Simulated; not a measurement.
**Selenium (P3_121, 3 atoms a cell): spin-orbit coupling beyond the local functionals**

Aim: the spin-orbit change of the gap of Selenium (P3_121, 3 atoms a cell).

Calculated with the unnamed code; density functionals with and without spin-orbit coupling, plane waves, PAW.

**Experimental background.**

- Gap 1.68 eV: quasiparticle gap from dI/dV; STS; 78 K; film (ultrathin trigonal Se film on Te film) (“Selenium / Tellurium Two-Dimensional Structures: from Isovalent Se Dopants in Te to Atomically Thin Se Films”, 2023, arxiv:2307.02723).

- Gap 1.95 ± 0.04 eV: optical gap from Tauc plot, consistent with EQE derivative; UV-vis absorption; film (evaporated film annealed at 200 C for 2 min) (“Ultrathin high band gap solar cells with improved efficiencies from the world’s oldest photovoltaic material”, 2017, pmc:5613033).

## (1) Set-up

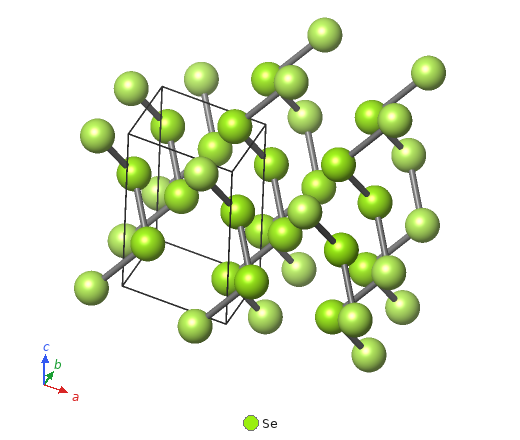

The cell as given, slightly off an axis (selenium green). 2×2×1 cells are drawn. Some periodic images of atoms are drawn too.

The cell and positions come from the Crystallography Open Database and are kept as given unless a step says otherwise.

## (2) HSE06, 6×6×2 mesh

This step: DFT, HSE06, plane waves, PAW; PAW set soft_1.

The input, input.yaml:

```yaml
crystal:
  lattice:
    - [4.3662, 0.0, 0.0]
    - [-2.1831, 3.781240118, 0.0]
    - [0.0, 0.0, 4.9536]
  atoms:
    - { symbol: Se, position: [0.2254, 0.0, 0.3333333333] }
    - { symbol: Se, position: [0.0, 0.2254, 0.6666666667] }
    - { symbol: Se, position: [0.7746, 0.7746, 0.0] }
kpoints:
  mp_grid: { grid: [6, 6, 2] }
  band_path:
    path:
      - [0.0, 0.0, 0.0]
      - [0.5, 0.0, 0.0]
      - [0.33333333, 0.33333333, 0.0]
      - [0.0, 0.0, 0.5]
      - [0.5, 0.0, 0.5]
      - [0.33333333, 0.33333333, 0.5]
      - [0.349999997, 0.299999997, 0.5]
    npoints: 1
hamiltonian:
  xc: hse06
  pseudopotentials: { kind: paw, paw: { folder: soft_1 } }
scf:
  occupations: { method: fixed }
  n_extra_bands: 5
output:
  eigenvalues: true
```

The run is started by

```sh
dft run input.yaml --threads 3 --pin off --max-ram 92160MiB --backend cuda --events-out ev --progress --plain --runs-dir out --devices 1 --max-vram 13GiB
```

Numbers of over 12 decimals in the logs are rounded to 6 here.

The log of the run:

```text
scf.n_extra_bands = 5 over 24 filled bands (N_el = 48.0): the run solves 29 bands
exact exchange: scf.exx.singularity resolves to wigner_seitz, which cuts the screened interaction at the faces of the exchange supercell's Wigner-Seitz cell, so that each pair interacts once, at the shortest of its separations (the periodic images that this leaves out come, for a point-like exchange hole, to about 0.003 eV on a filled level). The cut falls within the interaction's reach, and what an exchange supercel [...]
GPUs: using 1 of 1 available (devices: 1).
Engine: dft, x86_64-unknown-linux-gnu
Pseudopotentials: kind: paw
Pseudopotential: Se, paw, valence charge 16, recommended cutoff 420 eV (normal), soft_1/Se.paw
Functional definition: HSE06
  parameter a = 0.25
  parameter omega = 0.11/bohr
  exchange = pbe_x - a*pbe_x_sr(omega) + a*exact_x_sr(omega)
  correlation = pbe_c
davidson cushion auto → on  (no smearing: the cushion is to keep the highest requested band from converging to the state above it; pin scf.eigensolver.cushion to override)
device memory: the entry about to start is reckoned to put 0.8 GiB on a device that reports 42.0 GiB free (of which the cap on the GPU budget leaves the run 13.0 GiB)
GPU FFT provider: cuFFT
GPU libraries: cuBLAS 13.8.2, cuFFT 12.4.0, cuSOLVER 12.3.4
Crystal: 3 atoms, lattice volume = 81.782 Å³
Basis set: ecut = 420 eV, 1583 PW (Γ)
Bands: 29, of which v1, the nominal top of the filled ones, is band 24 counted from 1 (23 counted from 0)
Symmetry: 6 space group operations
Space group: P3121 (ITA 152), of the structure as read, at distance tolerance 4.3e-5 Å
k-points: 14 of 72 (time reversal used)
Non-local potential: Se, projectors of the file, l = 0: 2, l = 1: 2, l = 2: 3, l = 3: 1
PAW form: soft (Blöchl's): semilocal exchange-correlation on the pseudo side does not see the compensation charge
PAW frozen core: Se, regenerated for the run's functional, and the local potential with it (the file was generated under x = pbe(κ = 0.804, μ = 0.219515), c = pbe(β = 0.066725))
PAW one-centre angular grid: Se, 590 points (default); XC on 64 Gauss nodes
Initial density: superposition of atomic densities (chi_scale 0.1, normalization cell)
Initial wavefunctions: pseudopotential atomic-orbital guess
GPU buffer pool allocated for 32400 grid points (all kernels)
GPU transforms: local potential and band sums: pruned to the plane-wave sphere, on 30×30×36
Functional: x = pbe(κ = 0.804, μ = 0.219515), c = pbe(β = 0.066725), warm-up for x = pbe(κ = 0.804, μ = 0.219515) + 0.25 (exact − pbe) at short range (hse, ω = 0.207870 Å⁻¹), c = pbe(β = 0.066725); HSE06 as pw.x's `hse` composes it (authors' and Libxc's form: `xc: wpbeh`)
iter 1 solved again at ethr=9.01e-4 eV; its pass at ethr=1.00e-1 eV (dr2=4.32e-1 eV) is discarded
[...]
Frozen-core exchange: fock
SCF iter   1: F=—  HF=-16411.373957 eV  |F-HF|=—  |Δ(HF+E_count)|=         —  Δρ=7.31e-5  dr2=2.20e-6  ethr=4.27e-6  ⟨swp⟩=2.0  Hψ=896  notcnv=0
preconditioner: auto → none  [insulator: Δε(μ)=1.788 eV  Ē_g=11.824 eV  n_scr=20 (ndim 8)  ℏωp=17.4 eV  f_vac=0.100]
SCF iter   2: F=—  HF=-16411.373960 eV  |F-HF|=—  |Δ(HF+E_count)|=   2.75e-6  Δρ=2.86e-5  dr2=4.30e-7  ethr=4.21e-9  ⟨swp⟩=4.0  Hψ=1679  notcnv=0
SCF iter   3: F=—  HF=-16411.373960 eV  |F-HF|=—  |Δ(HF+E_count)|=   1.38e-7  Δρ=1.06e-5  dr2=2.17e-7  ethr=5.16e-10  ⟨swp⟩=3.0  Hψ=1302  notcnv=0
SCF iter   4: F=-16411.373960 eV  HF=-16411.373960 eV  |F-HF|=5.25e-8  |Δ(HF+E_count)|=   9.37e-7  Δρ=6.41e-6  dr2=1.57e-8  ethr=1.01e-10  ⟨swp⟩=4.6  Hψ=1428  notcnv=0
SCF 3 converged in 4 iterations: F = -16411.373960 eV  dr2 = 1.57e-8
hybrid outer 2: dexx = +1.423e-6 eV, tail = 2.61e-7 eV, Δε = 4.62e-3 eV (about 3.57e-4 eV left of the loop's levels)
device memory: the entry about to start is reckoned to put 0.5 GiB on a device that reports 34.8 GiB free (of which the cap on the GPU budget leaves the run 13.0 GiB)
NSCF: frozen V_eff on 7 k-points
hybrid SCF converged: 2 outer / 10 inner (+5 warm-up), last move |dexx| = 1.42e-6 eV, tail = 2.61e-7 eV
Stability not checked: this state was not tested for a lower state beside it, because the functional holds exact exchange (a hybrid, or Hartree-Fock), whose exchange loop this test does not read (fock_operator; see scf.lower_state_search)
Free energy (F): -16411.373961 eV
Frozen-core exchange: fock
Harris-Foulkes:  -16411.373961 eV  (|F-HF|=5.25e-8)
Internal energy: -16411.373961 eV  (E = F + TS)
E sigma→0 (E₀):  -16411.373961 eV
Fermi energy:    6.066971 eV
--- Per-component energies (eV) ---
  E_band       = -1393.504528
  E_kinetic    = 327.157594
  E_local      = -8414.772140  (includes V_loc(G=0)·N_el)
  E_nonlocal   = -1064.809965
  E_hartree    = 4368.500704
  E_xc         = -205.403138
  E_vxc        = -216.262094  (∫ρ·V_xc dr)
  E_exx        = -204.186099  (= α·E_x^exact, valence–valence)
  E_paw        = -6233.072229  (= ΣΔE_a)
  E_vpaw       = -353.442687  (= ΣTr[D̂ρ^β])
  E_aug_tail   = -0.001119  (compensation charges beyond the density's cutoff)
  E_ewald      = -4981.574654
  E_core_change = -3.212914  (= ΣΔE_core)
  E_smearing   = -0.000000  (= −TS)
  E_closure    = -0.000000  (closes the sum)
  Σ components = -16411.373961   (vs F -16411.373961, Δ=0.00e0)
--- Band table (eV; the first three rows and the last of 14) ---
  k-point 0: bands = [... 20 lower, 1.9942, 3.6741, 3.6741, 5.4463, 8.7757, 8.7757, 9.0526, 13.0959, ... 1 higher]
  k-point 1: bands = [... 20 lower, 2.3935, 4.2515, 4.2515, 4.6587, 8.0042, 8.0042, 8.0764, 13.1922, ... 1 higher]
  k-point 2: bands = [... 20 lower, 2.1909, 3.7487, 4.1611, 5.2467, 8.6566, 8.7637, 9.3343, 13.0001, ... 1 higher]
  k-point 13: bands = [... 20 lower, 0.6029, 4.8545, 5.7841, 5.7841, 7.8551, 9.6488, 9.6488, 13.5560, ... 1 higher]
```

It took 25 s on 1 × NVIDIA H100 80GB HBM3 (shared by 6 runs) with 3 threads of AMD EPYC 7R13 (Zen 3), shared host; peak memory 1.2 GiB; 29 s of CPU time.

Reading the cycles: dr2 is the Hartree energy of the density residual (eV), the measure of convergence; HF is the Harris–Foulkes estimate of the energy, which meets the free energy F at convergence.

This step gave:

```
gap                     : 1.788 eV
valence top at          : L
conduction bottom at    : H
least direct gap        : 2.017 eV
exact-exchange fraction : 0.25
```

The gap is indirect, with the least direct gap 0.23 eV higher.

## (3) HSE06+SOC, 6×6×2 mesh

Spin-orbit coupling can split or shift the edges; a non-collinear run measures by how much.

This step: DFT, HSE06 with spin-orbit coupling, plane waves, PAW; PAW set soft_1.

input.yaml, as its differences from that of step 2:

```diff
@@ -23,6 +23,9 @@
   xc: hse06
-  pseudopotentials: { kind: paw, paw: { folder: soft_1 } }
+  pseudopotentials: { kind: paw_fr, paw: { folder: soft_1 } }
 scf:
   occupations: { method: fixed }
-  n_extra_bands: 5
+  n_extra_bands: 10
+magnetization:
+  noncollinear: true
+  spin_orbit: true
 output:
```

The log of the run:

```text
[...]
GPUs: using 1 of 1 available (devices: 1).
[...]
non-collinear run that drives no moment, with spin-orbit: no starting moment large enough to seed its density (crystal.atoms[].spin), no starting occupations that ask for one, no magnetisation constraint and no magnetic field, so the semilocal B_xc is pinned to zero
[...]
GPU FFT provider: cuFFT
GPU libraries: cuBLAS 13.8.2, cuFFT 12.4.0, cuSOLVER 12.3.4
Crystal: 3 atoms, lattice volume = 81.782 Å³
Basis set: ecut = 420 eV, 1583 PW (Γ)
Bands: 58, of which v1, the nominal top of the filled ones, is band 48 counted from 1 (47 counted from 0)
Symmetry: 6 space group operations + 6 with time reversal
[...]
k-points: 14 of 72 (time reversal used)
Projection manifold: j_resolved (fully-relativistic pseudo-atomic orbitals)
[...]
GPU buffer pool allocated for 32400 grid points (all kernels)
[...]
SCF iter   5: F=-16407.658692 eV  HF=-16407.658694 eV  |F-HF|=1.73e-6  |Δ(HF+E_count)|=   5.03e-5  Δρ=1.06e-4  dr2=5.96e-6  dr2_m=0.00e0 (ungated)  ethr=2.63e-7  |M|=0.00e0 ∫|m|=0.00e0 μB  |m|>n=0.0e0 m-floor=0.0e0 τ_xc=0.0e0  ⟨swp⟩=4.0  Hψ=2197  notcnv=0
SCF 1 stopped early in 5 iterations: F = -16407.658692 eV  dr2 = 5.96e-6
[...]
GPU FFT provider: cuFFT
GPU libraries: cuBLAS 13.8.2, cuFFT 12.4.0, cuSOLVER 12.3.4
Projection manifold: j_resolved (fully-relativistic pseudo-atomic orbitals)
[...]
GPU buffer pool allocated for 32400 grid points (all kernels)
[...]
Frozen-core exchange: fock
SCF iter   1: F=—  HF=-16408.957369 eV  |F-HF|=—  |Δ(HF+E_count)|=         —  Δρ=5.07e-3  dr2=1.14e-2  dr2_m=0.00e0 (ungated)  ethr=1.24e-7  |M|=0.00e0 ∫|m|=0.00e0 μB  |m|>n=0.0e0 m-floor=0.0e0 τ_xc=0.0e0  β_m=0.30  ⟨swp⟩=8.1  Hψ=4491  notcnv=0
[...]
SCF iter   6: F=-16408.957295 eV  HF=-16408.957300 eV  |F-HF|=4.20e-6  |Δ(HF+E_count)|=   2.94e-4  Δρ=1.32e-4  dr2=1.01e-5  dr2_m=0.00e0 (ungated)  ethr=8.20e-9  |M|=0.00e0 ∫|m|=0.00e0 μB  |m|>n=0.0e0 m-floor=0.0e0 τ_xc=0.0e0  ⟨swp⟩=4.0  Hψ=3348  notcnv=0
SCF 2 stopped early in 6 iterations: F = -16408.957295 eV  dr2 = 1.01e-5
hybrid outer 1: dexx = +1.722e-2 eV, tail = 4.07e-4 eV
GPU FFT provider: cuFFT
GPU libraries: cuBLAS 13.8.2, cuFFT 12.4.0, cuSOLVER 12.3.4
Projection manifold: j_resolved (fully-relativistic pseudo-atomic orbitals)
GPU buffer pool allocated for 32400 grid points (all kernels)
[...]
Frozen-core exchange: fock
SCF iter   1: F=—  HF=-16408.957786 eV  |F-HF|=—  |Δ(HF+E_count)|=         —  Δρ=7.42e-5  dr2=2.12e-6  dr2_m=0.00e0 (ungated)  ethr=4.24e-6  |M|=0.00e0 ∫|m|=0.00e0 μB  |m|>n=0.0e0 m-floor=0.0e0 τ_xc=0.0e0  β_m=0.30  ⟨swp⟩=2.0  Hψ=1792  notcnv=0
[...]
SCF iter   4: F=-16408.957789 eV  HF=-16408.957789 eV  |F-HF|=1.51e-8  |Δ(HF+E_count)|=   9.28e-7  Δρ=6.25e-6  dr2=1.47e-8  dr2_m=0.00e0 (ungated)  ethr=1.33e-10  |M|=0.00e0 ∫|m|=0.00e0 μB  |m|>n=0.0e0 m-floor=0.0e0 τ_xc=0.0e0  ⟨swp⟩=4.4  Hψ=2743  notcnv=0
SCF 3 converged in 4 iterations: F = -16408.957789 eV  dr2 = 1.47e-8
[...]
NSCF: frozen V_eff on 7 k-points
[...]
Magnetization: |M| = 0.0000 μB,  M = (+0.0000, +0.0000, +0.0000) μB
Absolute magnetization: 0.0000 μB (∫|m|)
  site 0: m = (+0.0000, +0.0000, +0.0000) μB, |m| = 0.0000 μB  (R = 0.98 Å)
  site 1: m = (+0.0000, +0.0000, +0.0000) μB, |m| = 0.0000 μB  (R = 0.98 Å)
  site 2: m = (+0.0000, +0.0000, +0.0000) μB, |m| = 0.0000 μB  (R = 0.98 Å)
Free energy (F): -16408.957789 eV
Frozen-core exchange: fock
[...]
Internal energy: -16408.957789 eV  (E = F + TS)
E sigma→0 (E₀):  -16408.957789 eV
Fermi energy:    6.084353 eV
[...]
--- Band table (eV; the first three rows and the last of 14) ---
  k-point 0: bands = [... 44 lower, 3.6899, 3.6899, 5.4425, 5.4425, 8.6875, 8.6875, 8.8448, 8.8448, ... 6 higher]
  k-point 1: bands = [... 44 lower, 4.3041, 4.3041, 4.6614, 4.6614, 7.9642, 7.9642, 7.9815, 7.9815, ... 6 higher]
  k-point 2: bands = [... 44 lower, 4.1575, 4.1626, 5.2407, 5.2538, 8.6244, 8.6868, 8.7410, 8.8020, ... 6 higher]
  k-point 13: bands = [... 44 lower, 5.6845, 5.6845, 5.9008, 5.9253, 7.8515, 7.8515, 9.5716, 9.6056, ... 6 higher]
```

It took 80 s on 1 × NVIDIA H100 80GB HBM3 (shared by 6 runs) with 3 threads; peak memory 1.9 GiB; 2.5 min of CPU time.

This step gave:

```yaml
gap: 1.767 eV
valence_top_at: L
conduction_bottom_at: H
least_direct_gap: 1.926 eV
exact_exchange_fraction: 0.25
```

The gap stands −0.02 eV against HSE06.

## (4) Together

Times are wall times on 1 × NVIDIA H100 80GB HBM3 (shared by 6 runs) with 3 threads of AMD EPYC 7R13 (Zen 3), shared host, good to a factor of about two.

```tsv
level	gap (eV)	with coupling (eV)	change (eV)	time	with coupling
HSE06	1.79	1.77	−0.02	25 s	80 s
```

## (5) Outcome

| Item | Value |
| --- | --- |
| HSE06 | 1.79 eV |
| HSE06+SOC | 1.77 eV |

**Reading.** Spin-orbit coupling changes the gap by −0.02 eV and the least direct gap by −0.09 eV. Against experiment, by HSE06+SOC: the gap of 1.77 eV lies +0.09 eV from the measured 1.68 eV (electronic, 78 K, 2023); the gap of 1.77 eV lies −0.18 eV from the measured 1.95 ± 0.04 eV (optical, 2017). An exciton line or allowed optical edge lies below the quasiparticle gap by the binding energy; a forbidden edge can push the onset above it. The lattice is static and excitons are left out.

[Paths, hosts, dates, memory and timing lines, banners, echoed tables and standing remarks are left out of the program output.]

[Logs are printed without paths, hosts, clocks, repeated set-up lines and the standing remarks that a program may print on its own settings, such as how far it seeks lower states.]

[Runs of the session that timed out or met a known fault of the program may be left out.]

[Cells called generated may have been cut or substituted from an entry of the Crystallography Open Database or the Materials Project.]

[Hosts, paths, dates, database ids (printed as entryN), source tags and the programs' standing remarks are cut or masked in the printed files.]
